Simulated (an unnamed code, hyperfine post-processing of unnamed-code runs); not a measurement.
**Hyperfine shifts in NiI2 from spin-polarised DFT**

How far does Ni shift the 127I resonances of NiI2 at 340 K?

Calculated with the unnamed code; DFT, PBEsol+U, plane-wave PAW, default files (PAW set soft_2), collinear spin, scalar-relativistic.

## 1. Starting point

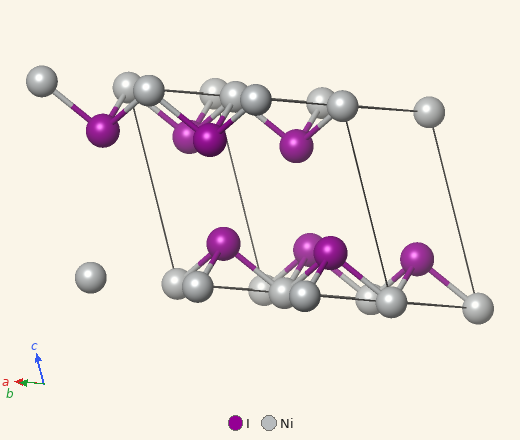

The starting structure, seen from a free direction (iodine purple, nickel light grey). 1×2×1 cells are drawn. Bonds to atoms that aren't drawn are left out. Some periodic images of atoms are drawn too.

The cell is an entry of the Crystallography Open Database; it need not be the form that is stable at ambient conditions. The run's cell holds 6 atoms, a multiple of the primitive cell, so that one ion can be reversed against another. The atoms were relaxed beforehand at this level of theory at fixed cell, with all moments parallel.

## 2. The ferromagnetic state

The hyperfine field is read from the state with all Ni moments parallel, which stands for the saturated paramagnet. A Hubbard U holds the open shell closer to the ion than the plain functional does, which changes how much spin reaches the ligands.

input.yaml

```yaml
crystal:
  lattice:
    - [-3.892, 6.74114174, 0.0]
    - [-3.892, 0.0, 0.0]
    - [-1.946, 1.12352362, 6.54466667]
  atoms:
    - { symbol: I, position: [0.128156836, 0.2563036713, 0.2310789854] }
    - { symbol: I, position: [0.628156836, 0.2563036713, 0.2310789854] }
    - { symbol: I, position: [0.371843164, 0.7436963287, 0.7689210146] }
    - { symbol: I, position: [0.871843164, 0.7436963287, 0.7689210146] }
    - { symbol: Ni, position: [0.0, 0.0, 0.0], spin: 2.0 }
    - { symbol: Ni, position: [0.5, 0.0, 0.0], spin: 2.0 }
magnetization:
  spin_polarized: true
kpoints:
  mp_grid: { grid: [7, 7, 7] }
scf:
  lower_state_search: "off"
  occupations: { method: fermi_dirac, width: 0.02 }
hamiltonian:
  xc: pbesol
  hubbard: [{ species: Ni, l: d, u_eff: 4 }]
output:
  efg:
    contact_densities: true
    quadrupole_moments_barn: { I: -0.68822, Ni: 0.162 }
  forces: false
  write_density: true
  write_potential: true
  elf: true
  volumetric_format: npy
```

On the command line:

```console
$ dft run input.yaml --threads 4 --pin off --max-ram 8192MiB --backend cpu --events-out ev --progress --plain --runs-dir out
```

Numbers of over 12 decimals in the logs are rounded to 6 here.

Log:

```text
[a pick of lines, long numbers rounded; other set-up, energy and force rows are left out]
Functional definition: PBEsol
Crystal: 6 atoms, lattice volume = 171.709 Å³
Basis set: ecut = 420 eV, 3379 PW (Γ)
Symmetry: 8 space group operations
Magnetic group: BNS 166.97 (UNI 1327), of the structure as read, at distance tolerance 5.6e-5 Å
k-points: 100 of 343
Functional: x = pbesol(κ = 0.804, μ = 0.123457), c = pbesol(β = 0.046)
SCF iter   1: F=—  HF=-41348.997644 eV  |F-HF|=—  |Δ(HF+E_count)|=         —  Δρ=2.01e-1 (↑2.46e-2 ↓2.01e-1)  dr2=9.02e1  dr2_m=1.38e1  M=0.524 μB ∫|m|=0.563 μB  β_m=0.30  ethr=3.10e-3  ⟨swp⟩=7.5  Hψ=52391  notcnv=0  defer=68
preconditioner: auto → Kerker (q_TF=auto, 2.510 Å⁻¹)  [metal: Δε(μ)=0.004 eV  Ē_g=11.424 eV  σ=0.020 eV  W_gap=0.05  n_scr=50 (ndim 8)  ℏωp=19.6 eV  f_vac=0.092  D(μ)=5.95/eV (n_scr^D=50)]
SCF iter   2: F=—  HF=-41337.983909 eV  |F-HF|=—  |Δ(HF+E_count)|=    1.10e1  Δρ=5.95e-2 (↑5.95e-2 ↓5.18e-2)  dr2=7.46e0  dr2_m=4.00e0  M=3.141 μB ∫|m|=3.236 μB  β_m=0.30  ethr=3.10e-3  ⟨swp⟩=4.0  Hψ=32746  notcnv=0  defer=1004
SCF iter   3: F=—  HF=-41337.289665 eV  |F-HF|=—  |Δ(HF+E_count)|=   6.94e-1  Δρ=5.01e-2 (↑3.41e-2 ↓5.01e-2)  dr2=6.63e0  dr2_m=2.44e0  M=3.073 μB ∫|m|=3.165 μB  β_m=0.65  ethr=3.10e-3  ⟨swp⟩=2.2  Hψ=19677  notcnv=0  defer=1169
SCF iter   4: F=—  HF=-41340.033989 eV  |F-HF|=—  |Δ(HF+E_count)|=    2.74e0  Δρ=1.08e-1 (↑3.89e-2 ↓1.08e-1)  dr2=2.33e1  dr2_m=2.13e0  M=4.000 μB ∫|m|=4.082 μB  β_m=0.44  ethr=3.10e-3  ⟨swp⟩=4.5  Hψ=26429  notcnv=0  defer=1161  recentre
SCF iter   5: F=—  HF=-41337.168658 eV  |F-HF|=—  |Δ(HF+E_count)|=    2.87e0  Δρ=3.99e-2 (↑5.86e-3 ↓3.99e-2)  dr2=1.68e0  dr2_m=7.25e-1  M=4.000 μB ∫|m|=4.078 μB  β_m=0.49  ethr=3.10e-3  ⟨swp⟩=3.5  Hψ=27711  notcnv=0  defer=1470
SCF iter   6: F=—  HF=-41337.440967 eV  |F-HF|=—  |Δ(HF+E_count)|=   2.72e-1  Δρ=1.16e-2 (↑4.92e-3 ↓1.16e-2)  dr2=3.70e-1  dr2_m=9.74e-2  M=4.000 μB ∫|m|=4.135 μB  β_m=0.56  ethr=1.61e-3  ⟨swp⟩=3.0  Hψ=20663  notcnv=0  defer=1373
SCF iter   7: F=—  HF=-41337.451151 eV  |F-HF|=—  |Δ(HF+E_count)|=   1.02e-2  Δρ=1.62e-2 (↑6.28e-3 ↓1.62e-2)  dr2=2.85e-1  dr2_m=1.94e-1  M=4.000 μB ∫|m|=4.150 μB  β_m=0.78  ethr=3.56e-4  ⟨swp⟩=2.1  Hψ=18106  notcnv=0  defer=1378
SCF iter   8: F=—  HF=-41337.451402 eV  |F-HF|=—  |Δ(HF+E_count)|=   2.52e-4  Δρ=6.68e-3 (↑6.27e-4 ↓6.68e-3)  dr2=9.27e-2  dr2_m=1.70e-2  M=4.000 μB ∫|m|=4.114 μB  β_m=0.85  ethr=2.74e-4  ⟨swp⟩=2.2  Hψ=15126  notcnv=0  defer=1455
SCF iter   9: F=—  HF=-41337.446082 eV  |F-HF|=—  |Δ(HF+E_count)|=   5.32e-3  Δρ=2.98e-3 (↑4.98e-4 ↓2.98e-3)  dr2=2.31e-2  dr2_m=2.72e-3  M=4.000 μB ∫|m|=4.108 μB  β_m=0.89  ethr=8.92e-5  ⟨swp⟩=2.3  Hψ=13627  notcnv=0  defer=1458
SCF iter  10: F=—  HF=-41337.444852 eV  |F-HF|=—  |Δ(HF+E_count)|=   1.23e-3  Δρ=3.73e-4 (↑1.44e-4 ↓3.73e-4)  dr2=3.20e-4  dr2_m=5.01e-5  M=4.000 μB ∫|m|=4.105 μB  β_m=0.94  ethr=2.22e-5  ⟨swp⟩=2.8  Hψ=17729  notcnv=0  defer=1461
SCF iter  11: F=—  HF=-41337.444999 eV  |F-HF|=—  |Δ(HF+E_count)|=   1.47e-4  Δρ=1.36e-4 (↑4.79e-5 ↓1.36e-4)  dr2=4.77e-5  dr2_m=5.61e-6  M=4.000 μB ∫|m|=4.104 μB  β_m=0.97  ethr=3.08e-7  ⟨swp⟩=2.0  Hψ=15839  notcnv=0  defer=1461
SCF iter  12: F=—  HF=-41337.445027 eV  |F-HF|=—  |Δ(HF+E_count)|=   2.80e-5  Δρ=2.17e-5 (↑2.17e-5 ↓2.00e-5)  dr2=3.93e-6  dr2_m=1.97e-8  M=4.000 μB ∫|m|=4.104 μB  β_m=0.99  ethr=4.59e-8  ⟨swp⟩=2.0  Hψ=15447  notcnv=0  defer=1461
SCF iter  13: F=—  HF=-41337.445035 eV  |F-HF|=—  |Δ(HF+E_count)|=   7.63e-6  Δρ=2.04e-5 (↑1.38e-5 ↓2.04e-5)  dr2=1.51e-6  dr2_m=3.10e-8  M=4.000 μB ∫|m|=4.104 μB  β_m=0.96  ethr=3.78e-9  ⟨swp⟩=2.0  Hψ=16339  notcnv=0  defer=1461
SCF iter  14: F=—  HF=-41337.445035 eV  |F-HF|=—  |Δ(HF+E_count)|=   5.37e-7  Δρ=2.93e-5 (↑9.05e-6 ↓2.93e-5)  dr2=1.93e-6  dr2_m=1.77e-7  M=4.000 μB ∫|m|=4.104 μB  β_m=0.74  ethr=1.45e-9  ⟨swp⟩=2.0  Hψ=21920  notcnv=0  defer=1461
SCF iter  15: F=—  HF=-41337.445035 eV  |F-HF|=—  |Δ(HF+E_count)|=   1.47e-7  Δρ=1.03e-5 (↑2.59e-6 ↓1.03e-5)  dr2=2.36e-7  dr2_m=2.56e-8  M=4.000 μB ∫|m|=4.104 μB  β_m=0.87  ethr=1.45e-9  ⟨swp⟩=2.0  Hψ=13766  notcnv=0  defer=1461
iter 16 met the thresholds in force, and the SCF goes on: an eigenvalue changes by 0.51 meV, over its tolerance of 0.50 meV (output.eigenvalues, Limitations)
SCF iter  16: F=-41337.445035 eV  HF=-41337.445035 eV  |F-HF|=8.96e-9  |Δ(HF+E_count)|=  8.00e-10  Δρ=2.21e-6 (↑7.91e-7 ↓2.21e-6)  dr2=1.16e-8  dr2_m=9.72e-10  M=4.000 μB ∫|m|=4.104 μB  β_m=0.88  ethr=9.62e-11  ⟨swp⟩=12.7  Hψ=52412  notcnv=0
SCF iter  17: F=-41337.445035 eV  HF=-41337.445035 eV  |F-HF|=2.55e-10  |Δ(HF+E_count)|=  3.27e-10  Δρ=5.23e-7 (↑1.78e-7 ↓5.23e-7)  dr2=9.35e-10  dr2_m=8.23e-11  M=4.000 μB ∫|m|=4.104 μB  ethr=1.12e-11  ⟨swp⟩=1.1  Hψ=29213  notcnv=0
SCF 1 converged in 17 iterations: F = -41337.445035 eV  dr2 = 9.35e-10
SCF converged after 17 iterations
an eigenvalue changed by more than its tolerance at an iteration that met the thresholds in force, so the SCF went on 1 time: the last check found none over its tolerance
Magnetization: 4.0000 μB (54.0000 up, 50.0000 down)
Absolute magnetization: 4.1048 μB (∫|ρ↑−ρ↓|, with the PAW one-centre terms)
Per-site moments (μB) at R_I (Å): [(0.192859, 1.117279), (0.192859, 1.117279), (0.192859, 1.117279), (0.192859, 1.117279), (1.363113, 1.117279), (1.363113, 1.117279)]
Free energy (F): -41337.445035 eV
Fermi energy:    8.463256 eV
--- PAW observables at the nuclei: V_zz in 10²¹ V/m², potentials from the cell's mean, atoms counted from 1 ---
  atom   1  I  V_zz =    -8.478222   η = 0.0090   by run symmetry: allowed   C_q = +141.0868 MHz
            electrostatic potential = -8889.141007 V   contact ρ = 1601688.746288 e/Å³   contact ρ_s (e/Å³): all electrons +3.516822, valence +3.495859
  atom   2  I  V_zz =    -8.478222   η = 0.0090   by run symmetry: allowed   C_q = +141.0868 MHz
            electrostatic potential = -8889.141007 V   contact ρ = 1601688.746288 e/Å³   contact ρ_s (e/Å³): all electrons +3.516822, valence +3.495859
  atom   3  I  V_zz =    -8.478222   η = 0.0090   by run symmetry: allowed   C_q = +141.0868 MHz
            electrostatic potential = -8889.141007 V   contact ρ = 1601688.746288 e/Å³   contact ρ_s (e/Å³): all electrons +3.516822, valence +3.495859
  atom   4  I  V_zz =    -8.478222   η = 0.0090   by run symmetry: allowed   C_q = +141.0868 MHz
            electrostatic potential = -8889.141007 V   contact ρ = 1601688.746288 e/Å³   contact ρ_s (e/Å³): all electrons +3.516822, valence +3.495859
  atom   5  Ni V_zz =    +0.863193   η = 0.0042   by run symmetry: allowed   C_q = +3.3813 MHz
            electrostatic potential = -3567.004656 V   contact ρ = 130113.483576 e/Å³   contact ρ_s (e/Å³): all electrons -1.927658, valence +2.076023
  atom   6  Ni V_zz =    +0.863193   η = 0.0042   by run symmetry: allowed   C_q = +3.3813 MHz
            electrostatic potential = -3567.004656 V   contact ρ = 130113.483576 e/Å³   contact ρ_s (e/Å³): all electrons -1.927658, valence +2.076023
--- Band table (eV; the first three rows and the last of 200) ---
  k-point 0 ↑: bands = ["-95.6837", "-95.6837", "-56.2391", "-56.2390", "-56.2067", "-56.2066", "-56.2065", "-56.2063", "-36.5345", "-36.5345", "-36.5344", "-36.5343", "-36.5343", "-36.5339", "-36.5320", "-36.5320", "-36.5135", "-36.5134", "-36.5133", "-36.5130", "-36.5124", "-36.5116", "-36.5112", "-36.5110", "-36.5058", "-36.5051", "-36.5042", "-36.5041", "-5.5474", "-4.3856", "-4.3105", "-4.2638", "2.5172", "2.647 [...]
  k-point 1 ↑: bands = ["-95.6837", "-95.6837", "-56.2391", "-56.2390", "-56.2067", "-56.2066", "-56.2065", "-56.2063", "-36.5345", "-36.5345", "-36.5344", "-36.5343", "-36.5343", "-36.5339", "-36.5320", "-36.5320", "-36.5135", "-36.5133", "-36.5132", "-36.5131", "-36.5124", "-36.5115", "-36.5112", "-36.5111", "-36.5058", "-36.5051", "-36.5042", "-36.5041", "-5.5216", "-4.4291", "-4.3320", "-4.2397", "2.4882", "2.736 [...]
  k-point 2 ↑: bands = ["-95.6837", "-95.6837", "-56.2391", "-56.2390", "-56.2067", "-56.2066", "-56.2065", "-56.2063", "-36.5345", "-36.5345", "-36.5344", "-36.5343", "-36.5342", "-36.5339", "-36.5320", "-36.5320", "-36.5136", "-36.5132", "-36.5132", "-36.5131", "-36.5123", "-36.5114", "-36.5113", "-36.5112", "-36.5057", "-36.5052", "-36.5042", "-36.5041", "-5.4559", "-4.5338", "-4.3584", "-4.2073", "2.4217", "2.738 [...]
  k-point 99 ↓: bands = ["-94.0033", "-94.0033", "-54.5824", "-54.5824", "-54.5752", "-54.5752", "-54.5750", "-54.5749", "-36.4884", "-36.4881", "-36.4879", "-36.4876", "-36.4871", "-36.4870", "-36.4870", "-36.4869", "-36.4704", "-36.4702", "-36.4698", "-36.4693", "-36.4693", "-36.4687", "-36.4680", "-36.4680", "-36.4600", "-36.4599", "-36.4598", "-36.4597", "-4.3401", "-4.0619", "-3.9697", "-3.8407", "3.3747", "3.49 [...]
Occupation matrices written to <dir>
```

Wall time 48 s (4 threads of Intel Xeon Platinum 8375C at 2.90GHz (Ice Lake), shared host); peak memory 1.9 GiB.

The cell holds 4.00 μB on 2 Ni, so S = 1.00. The contact field is B = (2μ₀/3) μB ρ_s, 7.769 T for 1 e/Å³, and A_iso = γB/(2πS) sums over all ions. The valence part leaves out the polarisation of the shells that the files keep in the core (H has none; for Li and Na most or all inner electrons count as valence):

| site | atom | atoms in cell | links to Ni | field (T) | valence part (T) | A_iso (MHz) |
| --- | --- | --- | --- | --- | --- | --- |
| I | 1 | 4 | bonded to 3 Ni at 2.71 Å | 27.3 | 27.2 | 234 |

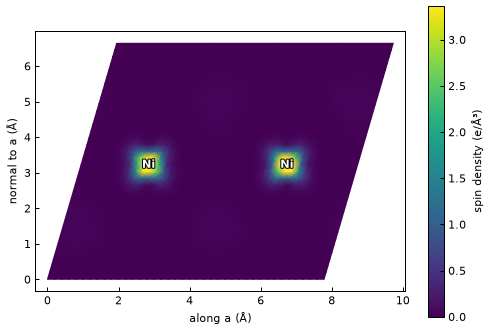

Spin density in the ac plane at fractional y = 0.000, with atoms of Ni within 0.2 Å of it. The map starts off the cell's origin, so that atoms lie inside it.

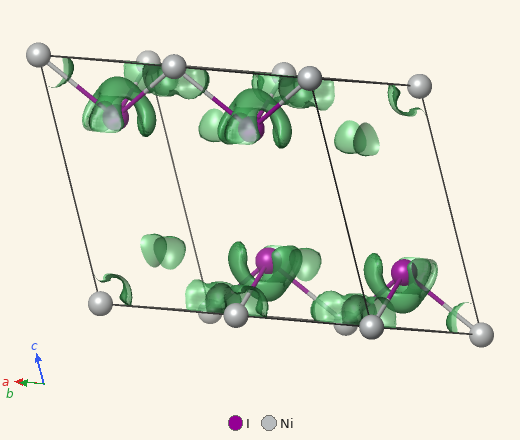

Surface of spin density = 0.034 e/Å³, which holds about 70 % of the integral of its size. Bonds to atoms that aren't drawn are left out.

## 3. One ion reversed at a time

Above the ordering point the moments are not free: their couplings set the Weiss constant, which scales every shift. Reversing one ion measures these couplings, and shows at once how much of each shift that ion sends.

input.yaml, the sections that differ from step 2:

```yaml
crystal:
  lattice:
    - [-3.892, 6.74114174, 0.0]
    - [-3.892, 0.0, 0.0]
    - [-1.946, 1.12352362, 6.54466667]
  atoms:
    - { symbol: I, position: [0.128156836, 0.2563036713, 0.2310789854] }
    - { symbol: I, position: [0.628156836, 0.2563036713, 0.2310789854] }
    - { symbol: I, position: [0.371843164, 0.7436963287, 0.7689210146] }
    - { symbol: I, position: [0.871843164, 0.7436963287, 0.7689210146] }
    - { symbol: Ni, position: [0.0, 0.0, 0.0], spin: -1.4 }
    - { symbol: Ni, position: [0.5, 0.0, 0.0], spin: 1.4 }
output:
  efg:
    contact_densities: true
    quadrupole_moments_barn: { I: -0.68822, Ni: 0.162 }
  forces: false
# magnetization, kpoints, scf, hamiltonian: as in step 2
```

Log:

```text
[a pick of lines, long numbers rounded; other set-up, energy and force rows are left out]
[...]
atom   1  I  V_zz =    -8.438547   η = 0.1763   by run symmetry: allowed   C_q = +140.4266 MHz
[...]
atom   2  I  V_zz =    -8.438547   η = 0.1763   by run symmetry: allowed   C_q = +140.4266 MHz
[...]
atom   3  I  V_zz =    -8.438547   η = 0.1763   by run symmetry: allowed   C_q = +140.4266 MHz
[...]
atom   4  I  V_zz =    -8.438547   η = 0.1763   by run symmetry: allowed   C_q = +140.4266 MHz
[...]
atom   5  Ni V_zz =    +0.481137   η = 0.9494   by run symmetry: allowed   C_q = +1.8847 MHz
[...]
atom   6  Ni V_zz =    +0.481137   η = 0.9494   by run symmetry: allowed   C_q = +1.8847 MHz
[...]
Occupation matrices written to <dir>
```

Run time: 26 s. Hardware: 4 threads; peak memory 1.9 GiB; 97 s of CPU time.

The parallel state has -41337.4450 eV at zero smearing. Each flip reverses one ion with all its periodic images. It gives an energy and, by half the change of the contact field, the share of that set of ions in each shift at 340 K (ppm; atoms of one site can get unlike shares):

| atom reversed | energy (eV) | change (meV) | I |
| --- | --- | --- | --- |
| Ni5 | -41337.4358 | 9.2 | 25100 / 46900 |

In mean-field theory Θ = ΔE (S + 1) / (6 S k_B): Θ = 36 K. Couplings between an ion and its own images are missing, and in this cell images lie no farther than 1.2 times the shortest distance between magnetic ions, so couplings that may matter are lost and this Θ is not relied on. Θ = 0 is used for the shifts.

## 4. Cost against result

Spin transfer to the ligands hangs on how far the functional delocalises the open shell, so other levels show how much the fields depend on it.

Contact fields (T) with all moments parallel; times on 4 threads of Intel Xeon Platinum 8375C at 2.90GHz (Ice Lake), shared host. B3LYP ran on a 5×5×5 mesh, against 7×7×7 for the first row.

| level | moment (μB) | time | I |
| --- | --- | --- | --- |
| PBEsol +U Ni 4 eV | 4.00 | 48 s | 27.3 |
| LDA +U Ni 6.2 eV | 4.00 | 51 s | 27.3 |
| B3LYP | 4.00 | 7.5 min | 32.0 |

Not finished: PBEsol+U on JTH files (refused after 0.02 s).

## 5. Scaling to the paramagnet

The shift is δ = B · g μB (S + 1) / (3 k_B (T − Θ)) with g = 2; at 340 K and Θ = 0 K one tesla gives 2634 ppm. The anisotropy is a sum over point dipoles on the Ni ions, scaled alike; on atoms bound to Ni, spin in their own p shell adds an anisotropy that this leaves out.

| site | nucleus | δ_iso (ppm) | with the calculated Θ | reduced anisotropy (ppm) | asymmetry |
| --- | --- | --- | --- | --- | --- |
| I | 127I | 72000 | 80400 | -74 | 0.00 |

The reduced anisotropy is δ_zz − δ_iso, with zz the principal value farthest from δ_iso. The Weiss constant adds its own doubt: exchange couplings from semilocal functionals with a U can miss even their sign, and a Θ lower by 100 K would lower every shift by 23 %.

## 6. A run that failed

One trial run was spoilt on purpose (too few SCF iterations).

input.yaml: that of step 3 with these lines changed.

```diff
@@ -10,4 +10,4 @@
     - { symbol: I, position: [0.871843164, 0.7436963287, 0.7689210146] }
-    - { symbol: Ni, position: [0.0, 0.0, 0.0], spin: -1.4 }
-    - { symbol: Ni, position: [0.5, 0.0, 0.0], spin: 1.4 }
+    - { symbol: Ni, position: [0.0, 0.0, 0.0], spin: 2.0 }
+    - { symbol: Ni, position: [0.5, 0.0, 0.0], spin: 2.0 }
 magnetization:
@@ -19,2 +19,3 @@
   occupations: { method: fermi_dirac, width: 0.02 }
+  max_iter: 3
 hamiltonian:
@@ -26,2 +27,2 @@
     quadrupole_moments_barn: { I: -0.68822, Ni: 0.162 }
-  forces: false
+  forces: true
```

Log:

```text
I: projections on atomic orbitals take those of the free atom [Kr] 4d10 5s2 5p5, of charge +0.00 (hamiltonian.pseudopotentials.projection_atoms); the dataset's partial waves leave at most 9.4e-6 of an orbital's norm unspanned inside its sphere
Ni: projections on atomic orbitals take those of the free atom [Ne] 3s2 3p6 3d8 4s2, of charge +0.00 (hamiltonian.pseudopotentials.projection_atoms); the dataset's partial waves leave at most 1.6e-6 of an orbital's norm unspanned inside its sphere
I: output.efg is read without spin–orbit coupling, which moves field gradients at and beside such atoms by some per cent and up to a factor of two; PAW files take it under magnetization.noncollinear and magnetization.spin_orbit
Engine: dft, x86_64-unknown-linux-gnu
Pseudopotentials: kind: paw
Pseudopotential: I, paw, valence charge 17, recommended cutoff 420 eV (normal), I.paw
Pseudopotential: Ni, paw, valence charge 18, recommended cutoff 420 eV (normal), Ni.paw
[... 1 set-up line as in the run before ...]
  exchange = pbesol_x
  correlation = pbesol_c
Crystal: 6 atoms, lattice volume = 171.709 Å³
[...]
Mixer restart at iter 2: flushing history
spin-set hold released at iteration 2 (the charge has settled, or the pull on large starting moments outlasts its swing): the magnetisation degrees of freedom join the quasi-Newton model from the next iteration; the mixer history was flushed
SCF iter   3: F=—  HF=-41337.286585 eV  |F-HF|=—  |Δ(HF+E_count)|=   6.91e-1  Δρ=5.04e-2 (↑3.40e-2 ↓5.04e-2)  dr2=6.65e0  dr2_m=2.46e0  M=3.073 μB ∫|m|=3.165 μB  β_m=0.65  ethr=3.10e-3  ⟨swp⟩=1.0  Hψ=33673  notcnv=0
Occupation matrices written to <dir>
Error: did not converge after 3 iterations: dr2 = 6.65e0 (threshold 1.00e-7), under the density mixer `msr1`, which `scf.mixing.algorithm: auto` chose by the deck's other keys (type `scf.mixing.algorithm: msr1` to keep it); raise `scf.max_iter`, which need not help a stalled SCF, or adjust the mixing (`scf.mixing`) or, under a smearing, its width (`scf.occupations.width`, in either direction: another width is another result); this SCF holds its density and magnetisation to the symmetry operations that it keeps, and cannot end on a state that breaks one of them: if the state sought breaks one, re-run with `crystal.symmetry.detect: [rest of the remark cut]
```

Elapsed: 14 s, on 4 threads; peak memory 1.9 GiB.

It did not converge. It gives no fields.

## 7. Results

- spin of Ni: 1.00
- Weiss constant, mean field (rough, not used): 36 K
- 127I contact shift at 340 K, Θ = 0 K: 72000 ppm

At 340 K the Ni moments shift 127I on I by 72000 ppm, scaled with a pure Curie law. No measured Weiss constant is at hand, and the one from single flips is too rough to scale with, so the shifts are given for a pure Curie law; each 30 K of Θ would move them by about 9 %. The flip reverses only 4 of the 6 nearest couplings; if all are alike and farther ones are small, Θ would be near 53 K, and at 340 K every shift would be 1.19 times the value at Θ = 0. The calculated Θ of 36 K would multiply them by 1.12. Over the levels shown that keep the moment, the field at I runs from 27.3 T (LDA +U Ni 6.2 eV) to 32.0 T (B3LYP). 1 further run of this session (trial settings, or flips that did not finish) is not shown. All this holds only well above the ordering temperature and the strongest exchange, neither of which is computed. The orbital (chemical) shift and the pseudocontact shift from g anisotropy are not included. g = 2 is used; Ni²⁺ has g near 2.2, which would raise the shifts by about a tenth. The dipole sum is for a spherical crystallite; bulk susceptibility, which broadens real lines, and quadrupolar couplings are left out.

[Logs are printed without paths, hosts, clocks, repeated set-up lines and the standing remarks that a program may print on its own settings, such as how far it seeks lower states.]

[Hosts, paths, dates, database ids (printed as entryN), source tags and the programs' standing remarks are cut or masked in the printed files.]
